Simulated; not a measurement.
## Single-point calculation, with input and output: MoS2

System: MoS2 (P-6m2, 3 atoms in the cell).
Method: DFT, revPBE, plane waves, PAW, no spin polarisation.

The structure derives from a Materials Project entry. Figures and captions count atoms from 1; the log counts them from 0 in places.

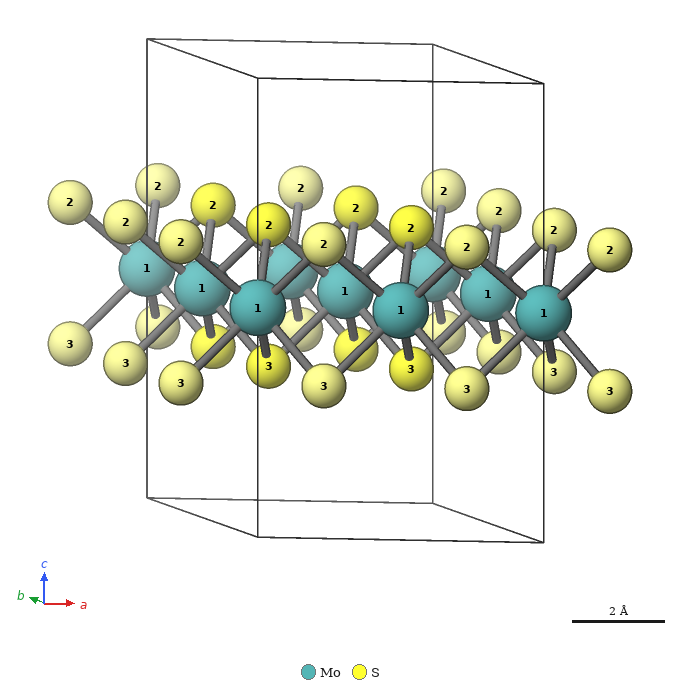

Figure 1. The input geometry (ball-and-stick view of the 2 × 2 repeat of the cell, with the vacuum cut short, seen slightly off an axis; neighbours outside the cell are drawn fainter; atoms are numbered from 1 in the order of the input). Near neighbours in the crystal (not all of them lie inside the picture): Mo has 6 S at 2.39 Å; S has 3 Mo at 2.39 Å.

## Input file
```yaml
crystal:
  lattice:
    - [3.1415002775, 0.0, 0.0]
    - [-1.5707501387, 2.7206190463, 0.0]
    - [0.0, 0.0, 17.3373047485]
  atoms:
    - { symbol: Mo, position: [0.0, 0.0, 0.0] }
    - { symbol: S, position: [0.3333333333, 0.6666666667, 0.0898690551] }
    - { symbol: S, position: [0.3333333333, 0.6666666667, 0.9101309449] }
kpoints:
  mp_grid: { grid: [12, 12, 2] }
hamiltonian:
  xc: revpbe
scf:
  occupations: { method: gaussian, width: 0.02 }
output:
  forces: true
  eigenvalues: true
  stress: true
```

Hardware: 1 thread of Arm Neoverse V1, 24 GiB of memory available, shared host.

Command:
```bash
dft run input.yaml --threads 1 --pin off --max-ram 2560MiB --backend cpu --events-out ev --progress --plain --runs-dir out
```

## What the program printed
```
Engine: dft, aarch64-unknown-linux-gnu
Pseudopotentials: kind: paw
Pseudopotential: Mo, paw, valence charge 14, recommended cutoff 420 eV (normal), Mo.paw
Pseudopotential: S, paw, valence charge 6, recommended cutoff 420 eV (normal), S.paw
Functional definition: revPBE
  parameter kappa = 1.245
  parameter beta = 0.06672455060314922
  exchange = pbe_x(kappa = kappa, mu = beta*pi^2/3)
  correlation = pbe_c(beta = beta)
Crystal: 3 atoms, lattice volume = 148.179 Å³
Basis set: ecut = 420 eV, 2865 PW (Γ), exchange–correlation on 48×48×240 points (8 copies of the dense FFT grid, shifted against one another)
Bands: 17, of which v1, the nominal top of the filled ones, is band 13 counted from 1 (12 counted from 0)
Symmetry: 12 space group operations
Space group: P-6m2 (ITA 187), of the structure as read, at distance tolerance 5.3e-5 Å
k-points: 38 of 288 (time reversal used)
Non-local potential: Mo, projectors of the file, l = 0: 3, l = 1: 2, l = 2: 2, l = 3: 1
Non-local potential: S, projectors of the file, l = 0: 2, l = 1: 2, l = 2: 2
PAW form: soft (Blöchl's): semilocal exchange-correlation on the pseudo side does not see the compensation charge
PAW frozen core: Mo, regenerated for the run's functional, and the local potential with it (the file was generated under x = pbe(κ = 0.804, μ = 0.2195149727645171), c = pbe(β = 0.06672455060314922))
PAW frozen core: S, regenerated for the run's functional, and the local potential with it (the file was generated under x = pbe(κ = 0.804, μ = 0.2195149727645171), c = pbe(β = 0.06672455060314922))
PAW one-centre angular grid: Mo, 590 points (default); XC on 64 Gauss nodes
PAW one-centre angular grid: S, 110 points (default); XC on 64 Gauss nodes
Initial density: superposition of atomic densities (neutral atoms: chi_scale 0, normalization atom), corrected by the library's trained network
Initial wavefunctions: pseudopotential atomic-orbital guess
Functional: x = revpbe(κ = 1.245, μ = 0.2195149727645171), c = pbe(β = 0.06672455060314922)
SCF iter   1: F=—  HF=-6772.709732 eV  |F-HF|=—  |Δ(HF+E_count)|=         —  Δρ=3.64e-3  dr2=1.10e-2  ethr=1.77e-3  ⟨swp⟩=10.2  Hψ=4715  notcnv=0
preconditioner: auto → none  [insulator: Δε(μ)=1.797 eV  Ē_g=8.205 eV  σ=0.020 eV  W_gap=1.00  n_scr=10 (ndim 8)  ℏωp=12.9 eV  f_vac=0.617  D(μ)=0.00/eV (n_scr^D=0)  ε∞_Penn≈3.5]
SCF iter   2: F=—  HF=-6772.720616 eV  |F-HF|=—  |Δ(HF+E_count)|=   1.09e-2  Δρ=3.23e-3  dr2=3.61e-2  ethr=4.23e-5  ⟨swp⟩=3.6  Hψ=1841  notcnv=0
SCF iter   3: F=—  HF=-6772.717761 eV  |F-HF|=—  |Δ(HF+E_count)|=   2.86e-3  Δρ=1.70e-3  dr2=5.15e-3  ethr=4.23e-5  ⟨swp⟩=3.0  Hψ=1209  notcnv=0
SCF iter   4: F=—  HF=-6772.719400 eV  |F-HF|=—  |Δ(HF+E_count)|=   1.64e-3  Δρ=4.60e-4  dr2=2.01e-4  ethr=1.98e-5  ⟨swp⟩=2.4  Hψ=988  notcnv=0
SCF iter   5: F=—  HF=-6772.719545 eV  |F-HF|=—  |Δ(HF+E_count)|=   1.45e-4  Δρ=8.14e-5  dr2=5.67e-6  ethr=7.71e-7  ⟨swp⟩=2.1  Hψ=987  notcnv=0
SCF iter   6: F=—  HF=-6772.719537 eV  |F-HF|=—  |Δ(HF+E_count)|=   7.85e-6  Δρ=1.36e-5  dr2=1.23e-7  ethr=2.18e-8  ⟨swp⟩=2.1  Hψ=1139  notcnv=0
SCF iter   7: F=-6772.719538 eV  HF=-6772.719538 eV  |F-HF|=5.15e-8  |Δ(HF+E_count)|=   3.58e-7  Δρ=2.01e-6  dr2=5.79e-9  ethr=3.85e-10  ⟨swp⟩=8.0  Hψ=3526  notcnv=0
SCF 1 converged in 7 iterations: F = -6772.719538 eV  dr2 = 5.79e-9
  greatest PAW one-centre occupation: 0.998 electrons in one spin orbital (limit 2), on the Mo atom at site 0 (counted from 0), in its partial waves of l = 0
SCF converged after 7 iterations
Free energy (F): -6772.719538 eV
Harris-Foulkes:  -6772.719538 eV  (|F-HF|=5.15e-8)
Internal energy: -6772.719538 eV  (E = F + TS)
E sigma→0 (E₀):  -6772.719538 eV
Fermi energy:    0.893375 eV
--- Per-component energies (eV) ---
  E_band       = -422.713917
  E_kinetic    = 657.330023
  E_local      = -13348.082346  (includes V_loc(G=0)·N_el)
  E_nonlocal   = 197.872885
  E_hartree    = 6314.035908
  E_xc         = -379.430559
  E_vxc        = -405.524940  (∫ρ·V_xc dr)
  E_paw        = -4411.046955  (= ΣΔE_a)
  E_vpaw       = -152.378223  (= ΣTr[D̂ρ^β])
  E_aug_tail   = 0.000040  (compensation charges beyond the density's cutoff)
  E_ewald      = 4196.722084
  E_core_change = -0.120617  (= ΣΔE_core)
  E_smearing   = -0.000000  (= −TS)
  E_closure    = 0.000000  (closes the sum)
  Σ components = -6772.719538   (vs F -6772.719538, Δ=0.00e0)
--- Forces (eV/Å), atoms counted from 1 ---
  atom   1  Mo     0.00000000    -0.00000000     0.00000000
  atom   2  S      0.00000000    -0.00000000     0.49867295
  atom   3  S      0.00000000    -0.00000000    -0.49867295
  max |Σ_I F_I| component: 9.25e-17 eV/Å
--- Stress (GPa, compression-positive) ---
        2.499583      -0.000000       0.000000
        0.000000       2.499583      -0.000000
        0.000000      -0.000000       1.680251
  P = ⅓ Tr σ = 2.2265 GPa (22.265 kbar)
--- Band table (eV; the first three rows and the last of 38) ---
  k-point 0: bands = ["-60.8300", "-34.9983", "-34.7470", "-34.7470", "-14.2552", "-12.9058", "-5.7517", "-2.6327", "-2.6327", "-1.8556", "-1.4846", "-1.4846", "-0.0758", "2.8736", "2.8736", "3.1320", "3.1320"]
  k-point 1: bands = ["-60.8300", "-34.9983", "-34.7470", "-34.7470", "-14.2552", "-12.9058", "-5.7517", "-2.6327", "-2.6327", "-1.8556", "-1.4846", "-1.4846", "-0.0758", "2.8736", "2.8736", "3.1319", "3.1319"]
  k-point 2: bands = ["-60.8271", "-34.9924", "-34.7764", "-34.7537", "-14.1468", "-12.8618", "-5.6300", "-2.8680", "-2.5193", "-2.3324", "-1.6560", "-1.1751", "-0.1210", "2.7394", "2.8344", "3.0093", "3.0612"]
  k-point 37: bands = ["-60.7797", "-35.0680", "-35.0186", "-34.8997", "-11.9738", "-11.9495", "-5.5722", "-4.7052", "-4.1703", "-3.6001", "-2.9423", "-2.2228", "-0.0066", "1.7934", "3.0895", "3.6841", "5.1105"]
```

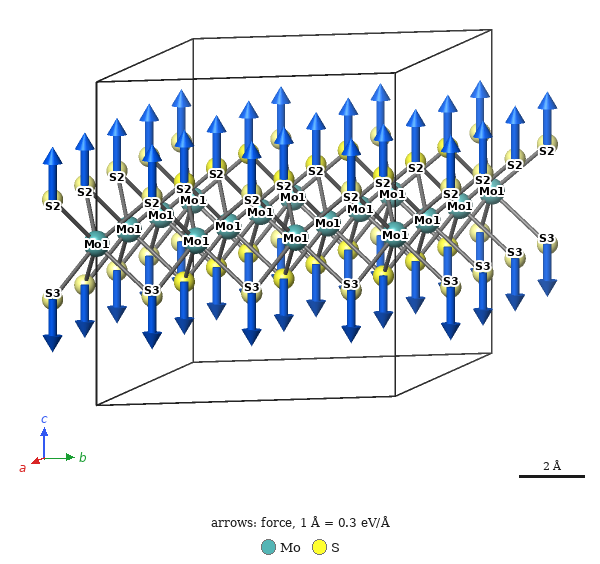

Figure 2. Forces on the atoms as blue arrows (ball-and-stick view of the 3 × 3 repeat of the cell, with the vacuum cut short, seen slightly off an axis; neighbours outside the cell are drawn fainter; atoms are numbered from 1 in the order of the input). The largest act on S2, S3 (0.50 eV/Å). The geometry is not a stationary point of this energy.

## Key numbers

```csv
quantity,value
outcome,converged
space group (tolerance 0.01 Å),P-6m2 (187)
electrons treated,26
free energy,−6772.7195 eV
Fermi energy,0.893 eV
gap on the k-point mesh,1.80 eV
pressure,2.23 GPa
largest force (length of the vector),0.499 eV/Å
wall time,8.1 s
peak memory,0.44 GiB
```

## Notes

Settings chosen away from the usual ones: hamiltonian.xc set to revpbe (from pbesol); basis.ecutwfc removed.
